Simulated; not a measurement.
## C$_{6}$H$_{2}$MoO$_{6}$: single-point calculation

System: C$_{6}$H$_{2}$MoO$_{6}$ (Mo(C(OH)H)(CO)5).
Method: RKS PBE0-D4/def2-TZVP.

The geometry comes from this level: r2SCAN-D4/def2-SVP. Figures and captions count atoms from 1; the log counts them from 0 in places.

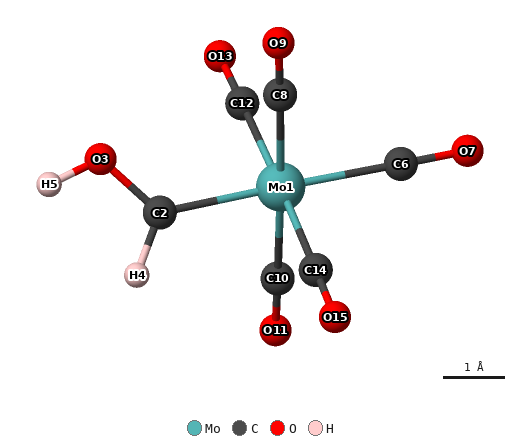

The input geometry (ball-and-stick view, seen at a tilt; atoms are numbered from 1 in the order of the input). Sticks mark near contacts. Bond lengths as drawn: C–H 1.11 Å, C–Mo 2.05 to 2.09 Å, C–O 1.15 to 1.32 Å and H–O 0.97 Å.

**The input**
```yaml
crystal:
  periodic: [false, false, false]
  atoms:
    - {symbol: Mo, position_ang: [-0.043101, -0.048878, -0.435235]}
    - {symbol: C, position_ang: [-0.046420, -0.045191, 1.657166]}
    - {symbol: O, position_ang: [0.673361, 0.742436, 2.438091]}
    - {symbol: H, position_ang: [-0.677970, -0.729167, 2.269417]}
    - {symbol: H, position_ang: [0.514425, 0.572418, 3.382925]}
    - {symbol: C, position_ang: [-0.068477, -0.083522, -2.506685]}
    - {symbol: O, position_ang: [-0.077561, -0.097382, -3.656933]}
    - {symbol: C, position_ang: [2.010018, -0.008264, -0.420854]}
    - {symbol: O, position_ang: [3.159026, 0.028555, -0.393717]}
    - {symbol: C, position_ang: [-2.093683, -0.062960, -0.396912]}
    - {symbol: O, position_ang: [-3.244496, -0.076802, -0.365054]}
    - {symbol: C, position_ang: [0.008746, 2.003010, -0.425257]}
    - {symbol: O, position_ang: [0.051050, 3.152070, -0.403459]}
    - {symbol: C, position_ang: [-0.071470, -2.097725, -0.388928]}
    - {symbol: O, position_ang: [-0.093457, -3.248576, -0.354555]}
basis:
  gaussian: {orbitals: def2-TZVP, initial_orbitals: start.molden}
hamiltonian: {xc: pbe0, dispersion: d4}
scf: {omitted_lower_state_checks: [starts]}
output: {forces: true, orbitals: {seedname: orbitals}}
```

Machine: 4 threads of Intel Xeon @ 2.50GHz, 180 GiB of memory available, shared host.

Launched with:
```bash
dft run in.yaml --threads 4 --pin off --events-out ev --progress --plain --max-ram 9574MiB
```

**Output**
```
Functional definition: PBE0
  name "PBE0"
  cite "Adamo & Barone, J. Chem. Phys. 110, 6158 (1999) doi:10.1063/1.478522"
  cite "Perdew, Burke & Ernzerhof, Phys. Rev. Lett. 77, 3865 (1996) doi:10.1103/PhysRevLett.77.3865"
  parent pbe
  parameter a = 0.25
  parameter kappa = 0.804
  parameter beta = 0.06672455060314922
  exchange = (1 - a)*pbe_x(kappa = kappa, mu = beta*pi^2/3) + a*exact_x
  correlation = pbe_c(beta = beta)
these checks for a lower state are left out or cut short: starts
2452 factors; their error is unknown
mean field evaluation 1: about -20371.4132 eV, gradient 2.6e2 eV
mean field evaluation 2: about -20380.9934 eV, gradient 8.7e0 eV
mean field evaluation 4: about -20381.2595 eV, gradient 5.5e-1 eV
mean field evaluation 8: about -20381.2600 eV, gradient 1.8e-5 eV
mean field -20381.25996605 eV, -748.9974888381 hartree, gradient 1.8e-5 eV, S^2 0.000000; 0 other end points of the search recorded, 0 dependent functions left out
the calculation of the forces begins
reference -20381.26001121 eV, -748.9974904977 hartree; 50, 50 occupied and 374, 374 virtual orbitals, 2452 factors
Total energy: -20381.75815050 eV, -749.0157967791 hartree
Atom 0 at    -0.043101    -0.048878    -0.435235 Å, force     0.002032     0.000194    -0.013234 eV/Å
Atom 1 at    -0.046420    -0.045191     1.657166 Å, force    -0.043611    -0.040959     0.136767 eV/Å
Atom 2 at     0.673361     0.742436     2.438091 Å, force    -0.241012    -0.265800     0.139713 eV/Å
Atom 3 at    -0.677970    -0.729167     2.269417 Å, force     0.219071     0.234016    -0.154945 eV/Å
Atom 4 at     0.514425     0.572418     3.382925 Å, force     0.057807     0.063631    -0.268294 eV/Å
Atom 5 at    -0.068477    -0.083522    -2.506685 Å, force    -0.012747    -0.017564    -1.193838 eV/Å
Atom 6 at    -0.077561    -0.097382    -3.656933 Å, force     0.008990     0.014210     1.358057 eV/Å
Atom 7 at     2.010018    -0.008264    -0.420854 Å, force     1.239581     0.029374     0.021744 eV/Å
Atom 8 at     3.159026     0.028555    -0.393717 Å, force    -1.378802    -0.040162    -0.025482 eV/Å
Atom 9 at    -2.093683    -0.062960    -0.396912 Å, force    -1.202980    -0.009146     0.035954 eV/Å
Atom 10 at    -3.244496    -0.076802    -0.365054 Å, force     1.358480     0.013182    -0.036057 eV/Å
Atom 11 at     0.008746     2.003010    -0.425257 Å, force     0.036051     1.241530     0.016578 eV/Å
Atom 12 at     0.051050     3.152070    -0.403459 Å, force    -0.047529    -1.379540    -0.018641 eV/Å
Atom 13 at    -0.071470    -2.097725    -0.388928 Å, force    -0.017790    -1.200159     0.039279 eV/Å
Atom 14 at    -0.093457    -3.248576    -0.354555 Å, force     0.022461     1.357193    -0.037601 eV/Å
Dipole moment:    -0.041316    -0.042559     0.944745 e Å
Checks for a lower state left out: starts
```

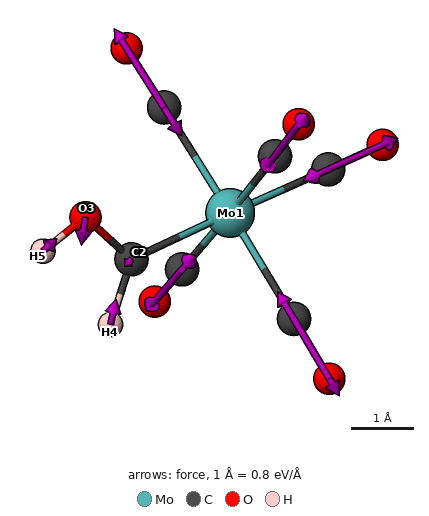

Forces on the atoms as pink arrows (ball-and-stick view, seen at a tilt; atoms are numbered from 1 in the order of the input); the smallest are left out. The largest act on O9, O13 (1.38 eV/Å); O7, O11, O15 (1.36 eV/Å); C8, C12 (1.24 eV/Å); C10, C14 (1.20 eV/Å), among others. The geometry is not a stationary point of this energy.

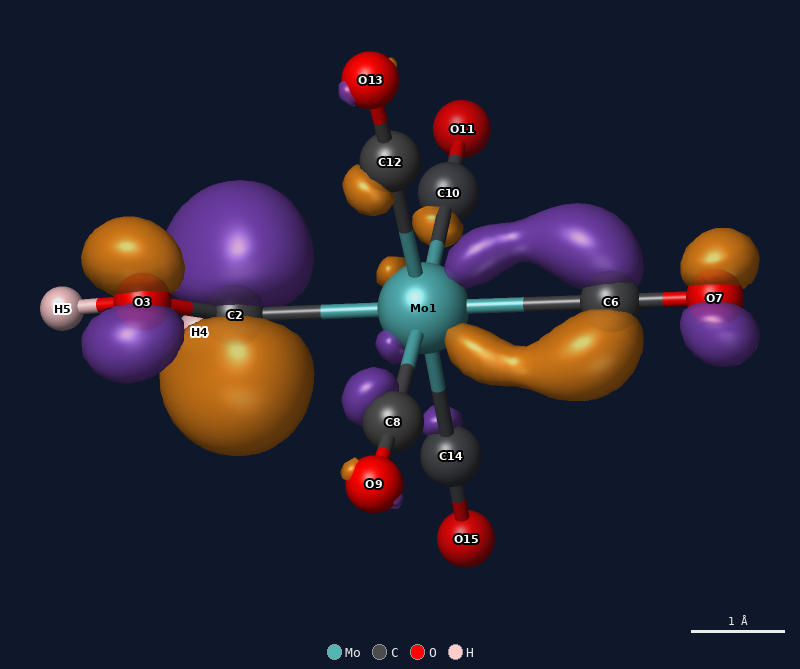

The LUMO at ±0.15 Å⁻³ᐟ² (orange and purple are the two phases), seen from the side. By Hirshfeld shares it lies mainly on C2 (40 %), O3 (15 %), C6 (10 %) and Mo1 (10 %). Its energy is −2.40 eV.

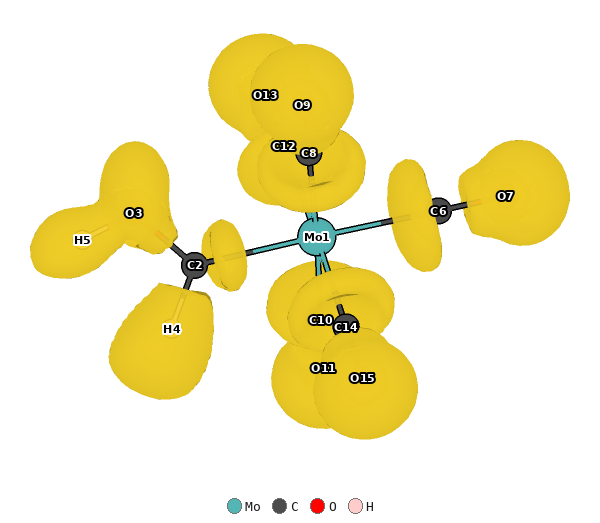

Isosurface of the electron localisation function at 0.75 (yellow), seen face on. Only the valence region is drawn (cores and ρ < 0.01 e/Å³ removed). Profiles from the grid: C–O (1.15 Å): the ELF peaks at about 0.85 between the atoms (a multiple bond by its length, whose ELF region spreads away from the axis). C–Mo (2.05 Å): the ELF peaks at about 0.95 in the valence shell of C, 0.6 Å from its nucleus, and is about 0.20 at the midpoint.

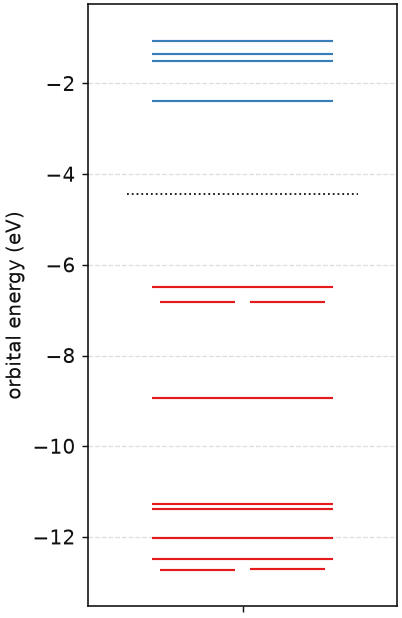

Orbital energies near the frontier; the dotted line parts filled from empty levels, and levels within 0.02 eV of each other stand side by side. Highest filled −6.49 eV, lowest empty −2.40 eV, 4.09 eV apart.

**Key numbers**

- outcome: converged
- total energy: −20381.7582 eV
- mean-field energy: −20381.2600 eV
- dispersion energy: −0.4981 eV
- SCF solution under orbital rotations: stable
- HOMO: −6.49 eV
- LUMO: −2.40 eV
- largest force (length of the vector): 1.380 eV/Å
- dipole moment: 4.55 D
- wall time: 56 s (CPU time 3.4 min)
- peak memory: 2.5 GiB
